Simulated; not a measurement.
# H₂: the best doping with holes

H₂, tetragonal, space group I4/mmm (No. 139), a = 3.405 Å and c = 4.368 Å, at 600 K. The bands were computed in the unnamed code with PBEsol on 14 × 14 × 14 k-points. The curves assume rigid bands and one relaxation time τ for all carriers.

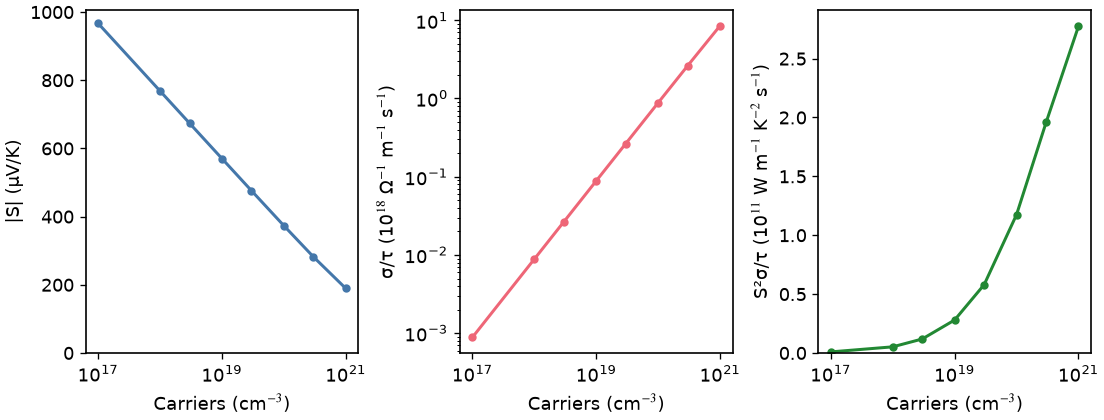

|S| falls with doping while the conductivity rises, so their combination S²σ has a best doping. Here S²σ/τ still rises at 10²¹ cm⁻³, the heaviest doping shown, where |S| is 189 µV/K. To turn this into a power factor one needs τ, which these bands don't give: with τ = 10 fs it would be 28 µW cm⁻¹ K⁻². A crystal with so wide a gap can hardly be doped like this; the curves show what its bands alone would give. Whether H₂ takes this structure at room conditions isn't tested here.

Measured cost of this study's runs, whether or not they are used above (unnamed code, PBEsol, H, 2 atoms, k-mesh 8×8×8, cutoff 420 eV), all on 4 threads of Arm Neoverse V2, shared host:

| run | dense mesh | runs | wall time |
| --- | --- | --- | --- |
| SCF | – | 1 | 0.73 s |
| relaxation of atoms | – | 1 | 0.68 s |
| SCF, dense-mesh levels and bands, from a saved state | 14×14×14 | 1 | 0.64 s |
| SCF and states at listed k-points, from a saved state | – | 3 | 0.33 to 0.55 s each |
